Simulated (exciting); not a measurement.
RbBe2BO3F2, space group R32, O K edge of atom 4, with nearest neighbours 1 B at 1.37 Å and 2 Be at 1.64 Å (site symmetry 2); the tensor is averaged over the atoms equivalent by symmetry. Method: exciting, all-electron LAPW+lo, LDA, exchange and screened direct term (singlet BSE), 3×3×3 shifted k points, 43 conduction bands, |G+q| up to 3 bohr⁻¹, full RPA screening with nempty = 75, Lorentzian half width 0.45 eV.

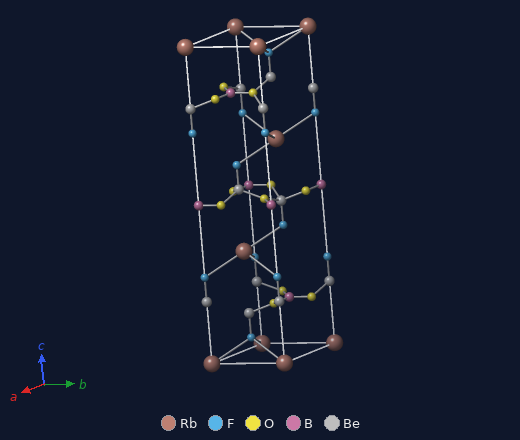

The structure (rubidium pink, fluorine blue, oxygen yellow, boron pink, beryllium light grey). Bonds to atoms that aren't drawn are left out. Some periodic images of atoms are drawn too.

```
Rb F O B Be
1.0
     2.21935    1.28134    6.60667
    -2.21935    1.28134    6.60667
     0.00000   -2.56268    6.60667
Rb F O B Be
1 2 3 1 2
Direct
  0.00000 0.00000 0.00000
  0.72767 0.72767 0.72767
  0.27233 0.27233 0.27233
  0.50000 0.80805 0.19195
  0.80805 0.19195 0.50000
  0.19195 0.50000 0.80805
  0.50000 0.50000 0.50000
  0.80487 0.80487 0.80487
  0.19513 0.19513 0.19513
```

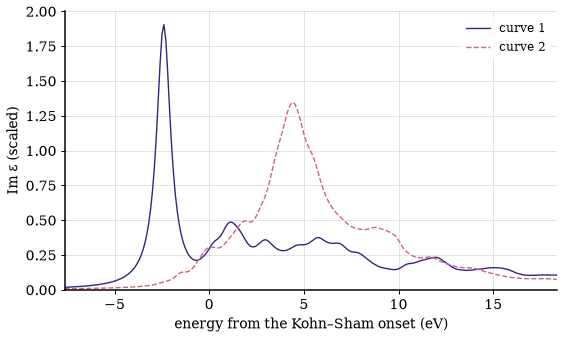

Energy from the Kohn–Sham onset, core level to the lowest empty state found on the meshes used; scaled to the maximum of the polarisation mean.

Question: The curves are the diagonal elements of Im ε for ε ∥ c and ⊥ c. Which is which?

Curve 1: ε ∥ c, maxima -2.4 eV (1.91), 1.1 eV (0.49) and 5.7 eV (0.38); 2 lower ones aren't listed. Curve 2: ε ⊥ c, maxima 4.4 eV (1.35). A K edge probes the empty p states along ε, which follow the bonds' lengths and directions.

Wall times in the study that this comes from, which may hold more runs than are used here (exciting, LDA, LAPW, RbBe2BO3F2, 9 atoms, k-mesh 3×3×3), all on 4 MPI ranks of Arm Neoverse V1, shared host:

| run | empty bands | runs | wall time |
| --- | --- | --- | --- |
| SCF | – | 2 | 5.2 to 5.5 min each |
| core-level BSE | 43 | 1 | 43 min |

Each time is that of one step. Some steps read the files of earlier runs, which need not all be listed here.

[Banner, clock and machine lines of the logs are left out without a mark of their own.]

[Logs are printed without paths, hosts, clocks, repeated set-up lines and the standing remarks that a program may print on its own settings, such as how far it seeks lower states.]

[Hosts, paths, dates, database ids (printed as entryN), source tags and the programs' standing remarks are cut or masked in the printed files.]
